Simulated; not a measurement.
# Where Se_Cd puts its levels in the gap of CdSe (F-43m), part 2 of 2

Charge states of Se_Cd in CdSe (F-43m), set against the band edges. Model: a cell of 54 host atoms with 1 Cd taken out and 1 Se put in.

Place-levels on r2SCAN runs: charge-transition levels and formation energies with image-charge correction and potential alignment at the atomic sites; PAW set soft_1.

So far. Step 3 (Placing the levels, r2SCAN): Under r2SCAN the gap is 1.03 eV, (+2/+1) 0.00, (+1/0) 0.29, (0/−1) 1.35 (outside the gap), (−1/−2) 1.30 (outside the gap) eV.

## Step 3: Placing the levels, r2SCAN (continued)

Limit set by the element alone; other compounds of these elements are not counted. Chemical potentials from the elements' reference states: Cd 0.00 eV, Se -1.52 eV. Formation energy by charge state (Cd-rich; gap 1.03 eV):

```csv
charge,at valence top (eV),at conduction bottom (eV),correction included (eV)
+2,4.33,6.39,0.43
+1,4.33,5.36,0.07
0,4.62,4.62,0.00
−1,5.97,4.94,0.22
−2,7.27,5.21,0.67
```

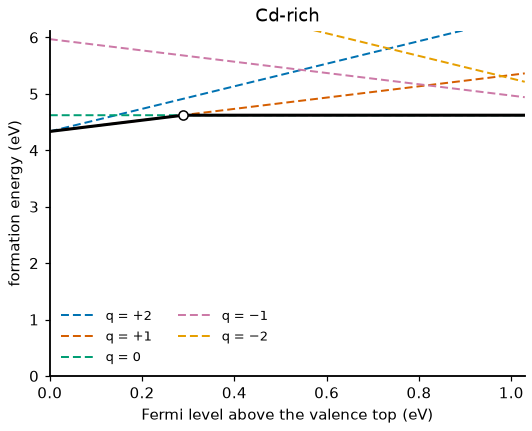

Formation energy against Fermi level; the thick line follows the lowest charge state and circles mark the transition levels.

Limit set by the element alone; other compounds of these elements are not counted. Chemical potentials from the elements' reference states: Se 0.00 eV, Cd -1.52 eV. Formation energies (Se-rich), with the Fermi level at the valence top and at the conduction bottom (gap 1.03 eV):

```csv
charge,at valence top (eV),at conduction bottom (eV),correction included (eV)
+2,1.30,3.36,0.43
+1,1.30,2.33,0.07
0,1.59,1.59,0.00
−1,2.94,1.91,0.22
−2,4.24,2.18,0.67
```

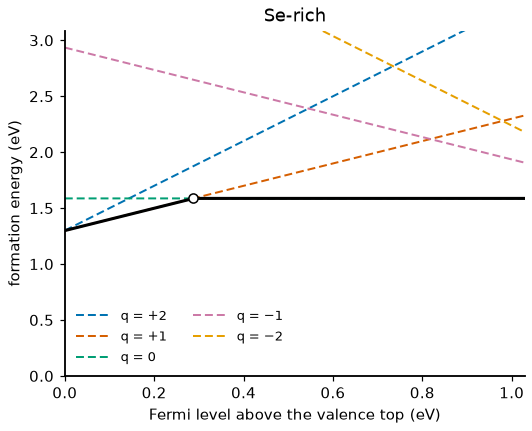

Formation energy against Fermi level; the thick line follows the lowest charge state and circles mark the transition levels.

## Step 4: Placing the levels, PBEsol

PBEsol on the same structure is run to see how far the result rests on the functional, though not on the errors that semilocal functionals share.

qm2.pbesol/input.yaml reads:

```yaml
crystal:
  checkpoint: "../qm2.relax_smeared.run"
  host: checkpoint
total_charge: -2
basis:
  ecutwfc: 420
  xc_grid: 2
hamiltonian:
  xc: pbesol
  pseudopotentials: { kind: paw, paw: { folder: soft_1 }, xc_functional: pbe }
kpoints:
  mp_grid: { grid: [2, 2, 2], shift: [0.5, 0.5, 0.5] }
scf:
  occupations: { method: fermi_dirac, width: 0.01 }
  max_iter: 60
output:
  forces: true
  eigenvalues: true
  charged_corrections:
    epsilon: 8.43
    static_epsilon: 12.2
    defect_position: [0.333333, 0.666667, 0.666667]
checkpoint:
  write: "../qm2.pbesol.run"
  compress: false
  write_wavefunctions: false
  write_every: 100000
```

It took 3.8 s on 1 × NVIDIA GB200 with 32 threads of Arm Neoverse V2, shared host; peak memory 1.5 GiB; 13 s of CPU time.

levels.pbesol.yaml reads:

```yaml
host:
  run: host.pbesol.run
states: [qm2.pbesol.run, qm1_M1.pbesol.run, q0.pbesol.run, qp1_M1.pbesol.run, qp2.pbesol.run, qm2_M2.pbesol.run]
geometry_from:
  qm2.pbesol.run: qm2.relax_smeared.run
  qm1_M1.pbesol.run: qm1_M1.relax.run
  q0.pbesol.run: q0.relax.run
  qp1_M1.pbesol.run: qp1_M1.relax.run
  qp2.pbesol.run: qp2.relax.run
  qm2_M2.pbesol.run: qm2_M2.relax.run
  host.pbesol.run: host.relax.run
chemical_potentials:
  Cd:
    energy: -8184.132561
    dataset: "<sha256 of the dataset>"
  Se:
    energy: -5424.216155
    dataset: "<sha256 of the dataset>"
```

Started as:

```sh
> dft place-levels levels.pbesol.yaml -- --threads 32 --pin off --max-ram 56524MiB --backend cuda --max-vram 78GiB
```

Log:

```text
(+2/+1) 0.001 eV beneath the valence edge, in the valence band
(+1/0) 0.216 eV above the valence edge, 0.211 eV under the conduction edge
(0/-1) 0.931 eV above the valence edge (+1.303 eV without the band-filling correction), in the conduction band; not on the lower envelope
[...]
formation energy of charge +2: +2.383 eV with the Fermi level at the valence edge
formation energy of charge +1: +2.382 eV with the Fermi level at the valence edge
formation energy of charge 0: +2.598 eV with the Fermi level at the valence edge
formation energy of charge -1: +3.529 eV with the Fermi level at the valence edge
formation energy of charge -2: +4.331 eV with the Fermi level at the valence edge
  edges by pbesol, gap 0.427 eV; the host is sampled to repeats of 26.03 Å
[... the lines on each state left out ...]
```

It took 0.3 s on 32 threads.

Under PBEsol the gap is 0.43 eV, (+2/+1) 0.00, (+1/0) 0.22, (0/−1) 0.93 (outside the gap) (with band filling), (−1/−2) 0.80 (outside the gap) (with band filling) eV; the stage before (r2SCAN) gave a gap of 1.03 eV and levels within 0.50 eV of these.

## Step 5: Cost and result

Levels between neighbouring charges, in eV above each run's own valence top:

```csv
,gap (eV),(+2/+1),(+1/0),(0/−1),(−1/−2),GPU time a state at this stage (restarts are quicker than cold starts)
"r2SCAN, 2×2×2 shifted mesh",1.03,0.00,0.29,1.35,1.30,12 s
"PBEsol on r2SCAN structures, 2×2×2 shifted mesh",0.43,0.00,0.22,0.93,0.80,4.9 s
```

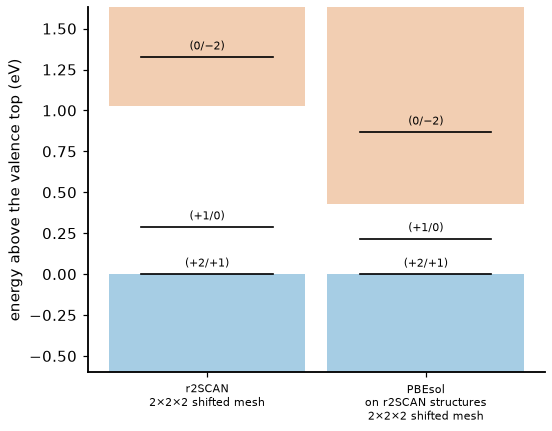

Levels between stable charges at each rung, each against its own band edges (shaded).

## Step 6: Summary of results

| Quantity | Value |
| --- | --- |
| gap of the host | 1.03 eV (r2SCAN) |
| level (plus 2/plus 1) | 0.00 eV below the valence top |
| level (plus 1/0) | 0.29 eV above the valence top |
| level (0/minus 1) | 1.35 eV above the valence top, past the conduction bottom, not a change between lowest states |
| level (minus 1/minus 2) | 1.30 eV above the valence top, past the conduction bottom, not a change between lowest states |
| lowest of the charges placed, just above the valence top (0.02 eV) | +1 |
| lowest of the charges placed, just below the conduction bottom (0.02 eV) | 0 |
| lowest formation energy at mid-gap of the charges run, Cd-rich | 4.62 eV |
| lowest formation energy at mid-gap of the charges run, Se-rich | 1.59 eV |

**Reading.** Of the charges placed (−2, −1, 0, +1 and +2), the lowest changes at 0.29 eV (+1/0) above the valence top, in a gap of 1.03 eV. (+2/+1) lies 0.00 eV from a band edge, less than the doubt on such levels. States placed: +2 at 0 μB; +1 at 1 μB; 0 at 0 μB; −1 at 1 μB; −2 at 0 μB and 2 μB. Other spin states or structures, where not listed, weren't placed. At charge −2, −1 and 0 the atom put in ends up to 1.8 Å from its starting place, so the name tells the start alone and the levels can join different sites. The program doubts the alignment of potentials for at least one state, a sign that the cell is small. Limits: r2SCAN makes the gap too small and tends to spread out bound carriers; spin–orbit coupling, which can matter with heavy atoms, is left out; force components of up to 0.27 eV/Å remain in a run at the final settings.

[Logs are printed without paths, hosts, clocks, repeated set-up lines and the standing remarks that a program may print on its own settings, such as how far it seeks lower states.]

[Hosts, paths, dates, database ids (printed as entryN), source tags and the programs' standing remarks are cut or masked in the printed files.]

[Where a table of states has a column of steps, it counts the stored structures, which are thinned; the runs took as many ionic steps or more.]

[A defect's name tells the site on which it was built; relaxed atoms can leave that site.]

[For some hosts the program warned that the k-mesh of the response run may be too coarse for force constants and the static dielectric constant; such warnings are not shown here.]
